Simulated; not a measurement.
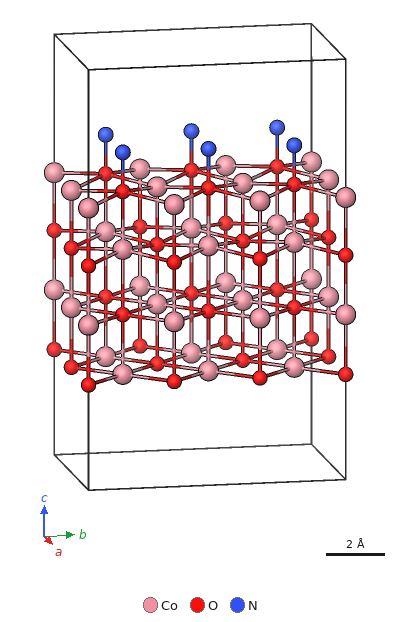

**Figure 1.** The input geometry (ball-and-stick view of the 2 × 3 repeat of the cell, with the vacuum cut short, seen slightly off an axis). An atom can appear more than once, as a periodic image.

# Co₄NO₄: geometry relaxation (part 1 of 3)

- system: Co₄NO₄ (slab, 9 atoms in the cell)
- method: DFT PBE, scalar-relativistic, plane waves, PAW, spin-polarised

The structure derives from an entry of the Crystallography Open Database. The input holds or restrains some coordinates. Forces given for the steps count only the free coordinates. It belongs to a series of runs on one base structure; here: N put at a top O site. Figures and captions count atoms from 1; the log counts them from 0 in places.

**Output**
```
Engine: dft, aarch64-unknown-linux-gnu
Pseudopotentials: kind: paw
Pseudopotential: Co, paw, valence charge 17, recommended cutoff 420 eV (normal), Co.paw
Pseudopotential: O, paw, valence charge 6, recommended cutoff 420 eV (normal), O.paw
Pseudopotential: N, paw, valence charge 5, recommended cutoff 420 eV (normal), N.paw
Functional definition: PBE
  parameter kappa = 0.804
  parameter beta = 0.06672455060314922
  exchange = pbe_x(kappa = kappa, mu = beta*pi^2/3)
  correlation = pbe_c(beta = beta)
Crystal: 9 atoms, lattice volume = 230.333 Å³
Basis set: ecut = 420 eV, 4421 PW (Γ), exchange–correlation on 48×48×360 points (8 copies of the dense FFT grid, shifted against one another)
Bands: 68, of which v1, the nominal top of the filled ones, is band 49 counted from 1 (48 counted from 0)
Symmetry: 8 space group operations
k-points: 21 of 100
Non-local potential: Co, projectors of the file, l = 0: 3, l = 1: 2, l = 2: 3, l = 3: 1
Non-local potential: O, projectors of the file, l = 0: 2, l = 1: 2, l = 2: 1
Non-local potential: N, projectors of the file, l = 0: 2, l = 1: 2, l = 2: 1
PAW form: soft (Blöchl's): semilocal exchange-correlation on the pseudo side does not see the compensation charge
PAW one-centre angular grid: Co, 590 points (default); XC on 64 Gauss nodes
PAW one-centre angular grid: O, 110 points (default); XC on 64 Gauss nodes
PAW one-centre angular grid: N, 110 points (default); XC on 64 Gauss nodes
Initial density: superposition of atomic densities (neutral atoms: chi_scale 0, normalization atom)
Starting moments: Σ|m| = 15.27 μB on 9 of 9 sites
Initial wavefunctions: pseudopotential atomic-orbital guess
Functional: x = pbe(κ = 0.804, μ = 0.2195149727645171), c = pbe(β = 0.06672455060314922)
SCF iter   1: F=—  HF=-23133.365118 eV  |F-HF|=—  |Δ(HF+E_count)|=         —  Δρ=3.65e-2 (↑3.65e-2 ↓3.29e-2)  dr2=5.94e0  dr2_m=1.51e0  M=13.017 μB ∫|m|=13.070 μB  β_m=1.00  ethr=3.10e-3  p=0.000 e·Å  D=1.01e-5 V/Å  ΔV_dip=-0.00 eV  dr2_dipole=4.41e-1  V_vac-E_F(+/−)=5.35/5.35 eV  ⟨swp⟩=9.8  Hψ=13609  notcnv=0  defer=26
Mixer restart at iter 1: flushing history
efield: sawtooth ramp at fractional position 0.9702 (placed from the atoms, in the widest stretch of the axis that holds none; the zero of the levels goes with the place), width 0.0400; the density the first Hamiltonian is built on has a dipole p = 0.000 e·Å; the dipole correction subtracts the counter field D = 1.01e-5 V/Å, which shifts the + side's vacuum level by -0.00 eV against the − side's; the planar-averaged density in the ramp window peaks in size at 1.3e-5 e/Å³
preconditioner: auto → LDOS  [metal: Δε(μ)=0.003 eV  Ē_g=11.218 eV  σ=0.100 eV  W_gap=0.01  n_scr=54 (ndim 8)  ℏωp=19.7 eV  f_vac=0.581  D(μ)=15.03/eV (n_scr^D=178)]
spin=Collinear: LDOS preconditioning applied to the charge; magnetization (m = ρ↑ − ρ↓) channel mixes plain (no charge-response kernel on spin).
SCF iter   2: F=—  HF=-23140.190439 eV  |F-HF|=—  |Δ(HF+E_count)|=    6.83e0  Δρ=1.65e-2 (↑1.45e-2 ↓1.65e-2)  dr2=2.40e0  dr2_m=7.80e-2  M=12.702 μB ∫|m|=12.815 μB  β_m=0.38  ethr=3.10e-3  p=-0.031 e·Å  D=-2.43e-2 V/Å  ΔV_dip=0.62 eV  dr2_dipole=1.33e-1  V_vac-E_F(+/−)=5.51/4.89 eV  ⟨swp⟩=2.0  Hψ=5074  notcnv=0  defer=346
density mixer auto → msr1: a metal under ldos (density of states about μ 3.07 of a free-electron gas's, 54 screened modes)
SCF iter   3: F=—  HF=-23145.057289 eV  |F-HF|=—  |Δ(HF+E_count)|=    4.87e0  Δρ=1.23e-2 (↑1.23e-2 ↓1.12e-2)  dr2=6.39e-1  dr2_m=1.50e-1  M=12.384 μB ∫|m|=12.542 μB  β_m=0.69  ethr=2.48e-3  p=-0.071 e·Å  D=-5.54e-2 V/Å  ΔV_dip=1.40 eV  dr2_dipole=2.48e-2  V_vac-E_F(+/−)=5.87/4.46 eV  ⟨swp⟩=2.1  Hψ=4393  notcnv=0  defer=346
SCF iter   4: F=—  HF=-23146.960821 eV  |F-HF|=—  |Δ(HF+E_count)|=    1.90e0  Δρ=5.51e-3 (↑5.51e-3 ↓3.95e-3)  dr2=7.14e-2  dr2_m=2.98e-2  M=12.159 μB ∫|m|=12.277 μB  β_m=0.79  ethr=6.59e-4  p=-0.121 e·Å  D=-9.49e-2 V/Å  ΔV_dip=2.40 eV  dr2_dipole=1.65e-2  V_vac-E_F(+/−)=6.41/4.01 eV  ⟨swp⟩=3.1  Hψ=5302  notcnv=0  defer=341
SCF iter   5: F=—  HF=-23146.978622 eV  |F-HF|=—  |Δ(HF+E_count)|=         —  Δρ=5.80e-3 (↑3.30e-3 ↓5.80e-3)  dr2=3.47e-2  dr2_m=3.59e-2  M=11.961 μB ∫|m|=12.069 μB  β_m=0.79  ethr=7.36e-5  p=-0.126 e·Å  D=-9.93e-2 V/Å  ΔV_dip=2.51 eV  dr2_dipole=2.70e-3  V_vac-E_F(+/−)=6.49/3.98 eV  ⟨swp⟩=2.9  Hψ=5753  notcnv=0  defer=342
SCF iter   6: F=—  HF=-23146.979813 eV  |F-HF|=—  |Δ(HF+E_count)|=   1.19e-3  Δρ=2.17e-3 (↑2.12e-3 ↓2.17e-3)  dr2=4.75e-3  dr2_m=8.16e-3  M=11.875 μB ∫|m|=11.979 μB  β_m=0.89  ethr=3.58e-5  p=-0.129 e·Å  D=-1.01e-1 V/Å  ΔV_dip=2.56 eV  dr2_dipole=5.47e-4  V_vac-E_F(+/−)=6.51/3.95 eV  ⟨swp⟩=2.3  Hψ=4805  notcnv=0  defer=342
SCF iter   7: F=—  HF=-23146.983499 eV  |F-HF|=—  |Δ(HF+E_count)|=   3.69e-3  Δρ=2.11e-3 (↑1.06e-3 ↓2.11e-3)  dr2=8.58e-3  dr2_m=2.27e-3  M=11.809 μB ∫|m|=11.910 μB  β_m=0.85  ethr=4.90e-6  p=-0.131 e·Å  D=-1.03e-1 V/Å  ΔV_dip=2.60 eV  dr2_dipole=3.93e-5  V_vac-E_F(+/−)=6.52/3.91 eV  ⟨swp⟩=2.9  Hψ=6254  notcnv=0  defer=342
SCF iter   8: F=—  HF=-23146.981606 eV  |F-HF|=—  |Δ(HF+E_count)|=   1.89e-3  Δρ=7.67e-4 (↑5.08e-4 ↓7.67e-4)  dr2=1.45e-3  dr2_m=4.89e-4  M=11.764 μB ∫|m|=11.864 μB  β_m=0.93  ethr=4.90e-6  p=-0.130 e·Å  D=-1.02e-1 V/Å  ΔV_dip=2.59 eV  dr2_dipole=2.86e-4  V_vac-E_F(+/−)=6.51/3.91 eV  ⟨swp⟩=2.2  Hψ=5280  notcnv=0  defer=342
SCF iter   9: F=—  HF=-23146.981953 eV  |F-HF|=—  |Δ(HF+E_count)|=   3.47e-4  Δρ=3.79e-4 (↑2.71e-4 ↓3.79e-4)  dr2=2.82e-4  dr2_m=1.12e-4  M=11.734 μB ∫|m|=11.832 μB  β_m=0.90  ethr=1.50e-6  p=-0.130 e·Å  D=-1.02e-1 V/Å  ΔV_dip=2.59 eV  dr2_dipole=1.12e-5  V_vac-E_F(+/−)=6.49/3.90 eV  ⟨swp⟩=2.4  Hψ=5112  notcnv=0  defer=342
SCF iter  10: F=—  HF=-23146.981956 eV  |F-HF|=—  |Δ(HF+E_count)|=   2.76e-6  Δρ=1.64e-4 (↑1.32e-4 ↓1.64e-4)  dr2=3.72e-5  dr2_m=2.64e-5  M=11.717 μB ∫|m|=11.815 μB  β_m=0.95  ethr=2.90e-7  p=-0.130 e·Å  D=-1.02e-1 V/Å  ΔV_dip=2.58 eV  dr2_dipole=1.34e-8  V_vac-E_F(+/−)=6.49/3.91 eV  ⟨swp⟩=2.8  Hψ=5306  notcnv=0  defer=342
SCF iter  11: F=—  HF=-23146.981977 eV  |F-HF|=—  |Δ(HF+E_count)|=   2.12e-5  Δρ=1.00e-4 (↑3.38e-5 ↓1.00e-4)  dr2=2.63e-5  dr2_m=5.50e-6  M=11.713 μB ∫|m|=11.811 μB  β_m=0.98  ethr=3.84e-8  p=-0.130 e·Å  D=-1.02e-1 V/Å  ΔV_dip=2.58 eV  dr2_dipole=6.82e-6  V_vac-E_F(+/−)=6.49/3.91 eV  ⟨swp⟩=2.9  Hψ=5735  notcnv=0  defer=342
SCF iter  12: F=—  HF=-23146.981985 eV  |F-HF|=—  |Δ(HF+E_count)|=   8.09e-6  Δρ=4.58e-5 (↑4.58e-5 ↓4.38e-5)  dr2=5.14e-6  dr2_m=2.42e-6  M=11.709 μB ∫|m|=11.807 μB  β_m=0.93  ethr=2.71e-8  p=-0.130 e·Å  D=-1.02e-1 V/Å  ΔV_dip=2.58 eV  dr2_dipole=6.32e-9  V_vac-E_F(+/−)=6.49/3.91 eV  ⟨swp⟩=2.2  Hψ=4242  notcnv=0  defer=342
SCF iter  13: F=—  HF=-23146.981986 eV  |F-HF|=—  |Δ(HF+E_count)|=   9.95e-7  Δρ=7.43e-5 (↑9.18e-6 ↓7.43e-5)  dr2=2.67e-5  dr2_m=2.70e-6  M=11.707 μB ∫|m|=11.805 μB  β_m=0.97  ethr=5.30e-9  p=-0.130 e·Å  D=-1.02e-1 V/Å  ΔV_dip=2.58 eV  dr2_dipole=4.58e-6  V_vac-E_F(+/−)=6.49/3.91 eV  ⟨swp⟩=2.2  Hψ=4951  notcnv=0  defer=342
SCF iter  14: F=-23146.981963 eV  HF=-23146.981987 eV  |F-HF|=2.38e-5  |Δ(HF+E_count)|=   7.51e-7  Δρ=5.84e-5 (↑1.07e-5 ↓5.84e-5)  dr2=2.04e-5  dr2_m=1.43e-6  M=11.705 μB ∫|m|=11.803 μB  ethr=5.30e-9  p=-0.130 e·Å  D=-1.02e-1 V/Å  ΔV_dip=2.58 eV  dr2_dipole=4.49e-6  V_vac-E_F(+/−)=6.49/3.91 eV  ⟨swp⟩=21.9  Hψ=28881  notcnv=0
SCF 1 converged in 14 iterations: F = -23146.981963 eV  dr2 = 2.04e-5
  greatest PAW one-centre occupation: 1.004 electrons in one spin orbital (limit 2), on the Co atom at site 6 (counted from 0), in its partial waves of l = 1
relax step   1: F+E_penalty+E_count = -23146.98196311 eV  Δ(F+E_penalty+E_count) = +0.000e0 eV  max|allowed force component| = 1.400e0 eV/Å  Δτ_max = 0.0000 Å  (14 SCF iters, dr2 threshold 2.25e-5 eV, accepted)
Initial density: handed on by an earlier stage of this run
Starting moments: Σ|m| = 15.27 μB on 9 of 9 sites; this step starts from the density that it was given
Initial wavefunctions: those handed on with the density
iter 1 solved again at ethr=1.30e-5 eV; its pass at ethr=3.10e-3 eV (dr2=1.26e-2 eV) is discarded
SCF iter   1: F=—  HF=-23147.041229 eV  |F-HF|=—  |Δ(HF+E_count)|=         —  Δρ=3.50e-3 (↑2.30e-3 ↓3.50e-3)  dr2=1.21e-2  dr2_m=1.12e-2  M=11.643 μB ∫|m|=11.742 μB  β_m=1.00  ethr=1.30e-5  p=-0.130 e·Å  D=-1.02e-1 V/Å  ΔV_dip=2.58 eV  dr2_dipole=2.52e-4  V_vac-E_F(+/−)=6.50/3.92 eV  ⟨swp⟩=2.1  Hψ=8711  notcnv=0  defer=339
efield: sawtooth ramp at fractional position 0.9702 (handed on by an earlier solve), width 0.0400; the density the first Hamiltonian is built on has a dipole p = -0.130 e·Å; the dipole correction subtracts the counter field D = -1.02e-1 V/Å, which shifts the + side's vacuum level by +2.58 eV against the − side's; the planar-averaged density in the ramp window peaks in size at 4.7e-6 e/Å³
preconditioner: auto → LDOS  [metal: Δε(μ)=0.002 eV  Ē_g=11.038 eV  σ=0.100 eV  W_gap=0.01  n_scr=14 (ndim 8)  ℏωp=19.7 eV  f_vac=0.591  D(μ)=17.92/eV (n_scr^D=206)]
spin=Collinear: LDOS preconditioning applied to the charge; magnetization (m = ρ↑ − ρ↓) channel mixes plain (no charge-response kernel on spin).
SCF iter   2: F=—  HF=-23147.051446 eV  |F-HF|=—  |Δ(HF+E_count)|=         —  Δρ=2.08e-3 (↑2.08e-3 ↓1.81e-3)  dr2=5.30e-3  dr2_m=4.08e-3  M=11.561 μB ∫|m|=11.659 μB  β_m=0.30  ethr=1.25e-5  p=-0.130 e·Å  D=-1.02e-1 V/Å  ΔV_dip=2.59 eV  dr2_dipole=2.57e-6  V_vac-E_F(+/−)=6.50/3.91 eV  ⟨swp⟩=2.1  Hψ=4496  notcnv=0  defer=344
Mixer restart at iter 2: flushing history
density mixer auto → msr1: a metal under ldos (density of states about μ 3.01 of a free-electron gas's, 54 screened modes)
SCF iter   3: F=—  HF=-23147.049968 eV  |F-HF|=—  |Δ(HF+E_count)|=   1.48e-3  Δρ=1.47e-3 (↑1.47e-3 ↓1.35e-3)  dr2=2.44e-3  dr2_m=2.25e-3  M=11.563 μB ∫|m|=11.660 μB  β_m=0.65  ethr=5.46e-6  p=-0.130 e·Å  D=-1.02e-1 V/Å  ΔV_dip=2.59 eV  dr2_dipole=6.64e-6  V_vac-E_F(+/−)=6.50/3.91 eV  ⟨swp⟩=1.3  Hψ=2928  notcnv=0  defer=345
SCF iter   4: F=—  HF=-23147.049516 eV  |F-HF|=—  |Δ(HF+E_count)|=   4.52e-4  Δρ=5.35e-4 (↑3.18e-4 ↓5.35e-4)  dr2=1.12e-4  dr2_m=3.10e-4  M=11.552 μB ∫|m|=11.647 μB  β_m=0.82  ethr=2.51e-6  p=-0.131 e·Å  D=-1.03e-1 V/Å  ΔV_dip=2.60 eV  dr2_dipole=1.55e-6  V_vac-E_F(+/−)=6.50/3.90 eV  ⟨swp⟩=2.3  Hψ=4825  notcnv=0  defer=345
SCF iter   5: F=—  HF=-23147.049912 eV  |F-HF|=—  |Δ(HF+E_count)|=   3.95e-4  Δρ=4.05e-4 (↑4.05e-4 ↓3.75e-4)  dr2=1.35e-4  dr2_m=2.56e-4  M=11.525 μB ∫|m|=11.620 μB  β_m=0.91  ethr=1.16e-7  p=-0.130 e·Å  D=-1.02e-1 V/Å  ΔV_dip=2.60 eV  dr2_dipole=1.09e-5  V_vac-E_F(+/−)=6.50/3.90 eV  ⟨swp⟩=3.0  Hψ=6141  notcnv=0  defer=343
SCF iter   6: F=—  HF=-23147.050073 eV  |F-HF|=—  |Δ(HF+E_count)|=   1.61e-4  Δρ=3.51e-4 (↑3.12e-4 ↓3.51e-4)  dr2=1.11e-4  dr2_m=1.96e-4  M=11.502 μB ∫|m|=11.597 μB  β_m=0.96  ethr=1.16e-7  p=-0.130 e·Å  D=-1.02e-1 V/Å  ΔV_dip=2.59 eV  dr2_dipole=1.10e-5  V_vac-E_F(+/−)=6.50/3.90 eV  ⟨swp⟩=2.5  Hψ=5009  notcnv=0  defer=345
SCF iter   7: F=—  HF=-23147.050219 eV  |F-HF|=—  |Δ(HF+E_count)|=   1.46e-4  Δρ=2.64e-4 (↑2.64e-4 ↓1.97e-4)  dr2=9.88e-5  dr2_m=7.54e-5  M=11.471 μB ∫|m|=11.566 μB  β_m=0.96  ethr=1.15e-7  p=-0.130 e·Å  D=-1.02e-1 V/Å  ΔV_dip=2.59 eV  dr2_dipole=8.28e-7  V_vac-E_F(+/−)=6.50/3.90 eV  ⟨swp⟩=3.0  Hψ=5465  notcnv=0  defer=342
SCF iter   8: F=—  HF=-23147.050233 eV  |F-HF|=—  |Δ(HF+E_count)|=   1.48e-5  Δρ=1.33e-4 (↑1.33e-4 ↓1.11e-4)  dr2=1.41e-5  dr2_m=2.76e-5  M=11.446 μB ∫|m|=11.540 μB  β_m=0.98  ethr=1.02e-7  p=-0.130 e·Å  D=-1.02e-1 V/Å  ΔV_dip=2.59 eV  dr2_dipole=6.62e-7  V_vac-E_F(+/−)=6.50/3.90 eV  ⟨swp⟩=2.9  Hψ=5195  notcnv=0  defer=343
SCF iter   9: F=—  HF=-23147.050246 eV  |F-HF|=—  |Δ(HF+E_count)|=   1.26e-5  Δρ=7.08e-5 (↑7.08e-5 ↓6.58e-5)  dr2=6.00e-6  dr2_m=7.32e-6  M=11.430 μB ∫|m|=11.524 μB  β_m=0.99  ethr=1.45e-8  p=-0.130 e·Å  D=-1.02e-1 V/Å  ΔV_dip=2.59 eV  dr2_dipole=2.82e-7  V_vac-E_F(+/−)=6.49/3.90 eV  ⟨swp⟩=3.0  Hψ=6203  notcnv=0  defer=342
SCF iter  10: F=—  HF=-23147.050249 eV  |F-HF|=—  |Δ(HF+E_count)|=   2.66e-6  Δρ=3.34e-5 (↑2.79e-5 ↓3.34e-5)  dr2=2.63e-6  dr2_m=1.05e-6  M=11.422 μB ∫|m|=11.516 μB  β_m=0.99  ethr=6.19e-9  p=-0.130 e·Å  D=-1.02e-1 V/Å  ΔV_dip=2.59 eV  dr2_dipole=3.35e-7  V_vac-E_F(+/−)=6.49/3.90 eV  ⟨swp⟩=3.0  Hψ=5522  notcnv=0  defer=341
SCF iter  11: F=-23147.050233 eV  HF=-23147.050249 eV  |F-HF|=1.64e-5  |Δ(HF+E_count)|=   6.33e-7  Δρ=5.31e-5 (↑1.43e-5 ↓5.31e-5)  dr2=1.44e-5  dr2_m=1.54e-6  M=11.421 μB ∫|m|=11.514 μB  ethr=2.71e-9  p=-0.130 e·Å  D=-1.02e-1 V/Å  ΔV_dip=2.59 eV  dr2_dipole=3.21e-6  V_vac-E_F(+/−)=6.49/3.90 eV  ⟨swp⟩=19.0  Hψ=27271  notcnv=0
SCF 2 converged in 11 iterations: F = -23147.050233 eV  dr2 = 1.44e-5
relax step   2: F+E_penalty+E_count = -23147.05023276 eV  Δ(F+E_penalty+E_count) = -6.827e-2 eV  max|allowed force component| = 1.353e0 eV/Å  Δτ_max = 0.0370 Å  (11 SCF iters, dr2 threshold 1.00e-4 eV, accepted)
[... from here on the SCF iterations and repeated set-up lines of each step are left out, up to the last step ...]
SCF 3 converged in 10 iterations: F = -23147.352159 eV  dr2 = 3.36e-5
relax step   3: F+E_penalty+E_count = -23147.35215864 eV  Δ(F+E_penalty+E_count) = -3.019e-1 eV  max|allowed force component| = 7.718e-1 eV/Å  Δτ_max = 0.1932 Å  (10 SCF iters, dr2 threshold 1.00e-4 eV, accepted)
SCF 4 converged in 10 iterations: F = -23147.562080 eV  dr2 = 3.32e-6
relax step   4: F+E_penalty+E_count = -23147.56207972 eV  Δ(F+E_penalty+E_count) = -2.099e-1 eV  max|allowed force component| = 7.284e-1 eV/Å  Δτ_max = 0.1955 Å  (10 SCF iters, dr2 threshold 1.00e-4 eV, accepted)
SCF 5 converged in 8 iterations: F = -23147.634314 eV  dr2 = 1.26e-5
relax step   5: F+E_penalty+E_count = -23147.63431359 eV  Δ(F+E_penalty+E_count) = -7.223e-2 eV  max|allowed force component| = 8.733e-1 eV/Å  Δτ_max = 0.0685 Å  (8 SCF iters, dr2 threshold 1.00e-4 eV, accepted)
SCF 6 converged in 10 iterations: F = -23147.893984 eV  dr2 = 1.36e-6
relax step   6: F+E_penalty+E_count = -23147.89398362 eV  Δ(F+E_penalty+E_count) = -2.597e-1 eV  max|allowed force component| = 1.027e0 eV/Å  Δτ_max = 0.1945 Å  (10 SCF iters, dr2 threshold 1.00e-4 eV, accepted)
SCF 7 converged in 9 iterations: F = -23148.094754 eV  dr2 = 1.41e-6
relax step   7: F+E_penalty+E_count = -23148.09475419 eV  Δ(F+E_penalty+E_count) = -2.008e-1 eV  max|allowed force component| = 8.414e-1 eV/Å  Δτ_max = 0.1988 Å  (9 SCF iters, dr2 threshold 1.00e-4 eV, accepted)
SCF 8 converged in 10 iterations: F = -23148.390191 eV  dr2 = 8.19e-6
relax step   8: F+E_penalty+E_count = -23148.39019128 eV  Δ(F+E_penalty+E_count) = -2.954e-1 eV  max|allowed force component| = 1.287e0 eV/Å  Δτ_max = 0.2000 Å  (10 SCF iters, dr2 threshold 1.00e-4 eV, accepted)
SCF 9 converged in 9 iterations: F = -23148.618241 eV  dr2 = 2.21e-5
relax step   9: F+E_penalty+E_count = -23148.61824127 eV  Δ(F+E_penalty+E_count) = -2.280e-1 eV  max|allowed force component| = 1.129e0 eV/Å  Δτ_max = 0.1949 Å  (9 SCF iters, dr2 threshold 1.00e-4 eV, accepted)
SCF 10 converged in 11 iterations: F = -23148.844207 eV  dr2 = 5.40e-7
relax step  10: F+E_penalty+E_count = -23148.84420676 eV  Δ(F+E_penalty+E_count) = -2.260e-1 eV  max|allowed force component| = 8.165e-1 eV/Å  Δτ_max = 0.1966 Å  (11 SCF iters, dr2 threshold 1.00e-4 eV, accepted)
SCF 11 converged in 12 iterations: F = -23149.011713 eV  dr2 = 2.81e-5
relax step  11: F+E_penalty+E_count = -23149.01171329 eV  Δ(F+E_penalty+E_count) = -1.675e-1 eV  max|allowed force component| = 4.455e-1 eV/Å  Δτ_max = 0.1950 Å  (12 SCF iters, dr2 threshold 1.00e-4 eV, accepted)
SCF 12 converged in 24 iterations: F = -23149.121830 eV  dr2 = 1.66e-5
relax step  12: F+E_penalty+E_count = -23149.12182989 eV  Δ(F+E_penalty+E_count) = -1.101e-1 eV  max|allowed force component| = 1.016e0 eV/Å  Δτ_max = 0.1927 Å  (24 SCF iters, dr2 threshold 5.91e-5 eV, accepted)
SCF 13 converged in 10 iterations: F = -23149.265065 eV  dr2 = 3.38e-5
relax step  13: F+E_penalty+E_count = -23149.26506457 eV  Δ(F+E_penalty+E_count) = -1.432e-1 eV  max|allowed force component| = 1.671e0 eV/Å  Δτ_max = 0.1945 Å  (10 SCF iters, dr2 threshold 1.00e-4 eV, accepted)
SCF 14 converged in 8 iterations: F = -23149.296871 eV  dr2 = 7.30e-6
relax step  14: F+E_penalty+E_count = -23149.29687059 eV  Δ(F+E_penalty+E_count) = -3.181e-2 eV  max|allowed force component| = 1.075e0 eV/Å  Δτ_max = 0.0540 Å  (8 SCF iters, dr2 threshold 1.00e-4 eV, accepted)
SCF 15 converged in 8 iterations: F = -23149.320345 eV  dr2 = 1.61e-5
relax step  15: F+E_penalty+E_count = -23149.32034530 eV  Δ(F+E_penalty+E_count) = -2.347e-2 eV  max|allowed force component| = 7.515e-1 eV/Å  Δτ_max = 0.0505 Å  (8 SCF iters, dr2 threshold 1.00e-4 eV, accepted)
SCF 16 converged in 7 iterations: F = -23149.332441 eV  dr2 = 8.21e-6
```

Time and hardware: the PBE relaxation behind this (9 atoms in its input) took 15 min of wall time on 2 threads of Arm Neoverse V2, with a peak memory of 0.94 GiB. The command was `dft run input.yaml --threads 2 --pin off --max-ram 5120MiB --backend cpu --events-out ev --progress --plain --runs-dir out`. The host was shared, and the program was a development build.
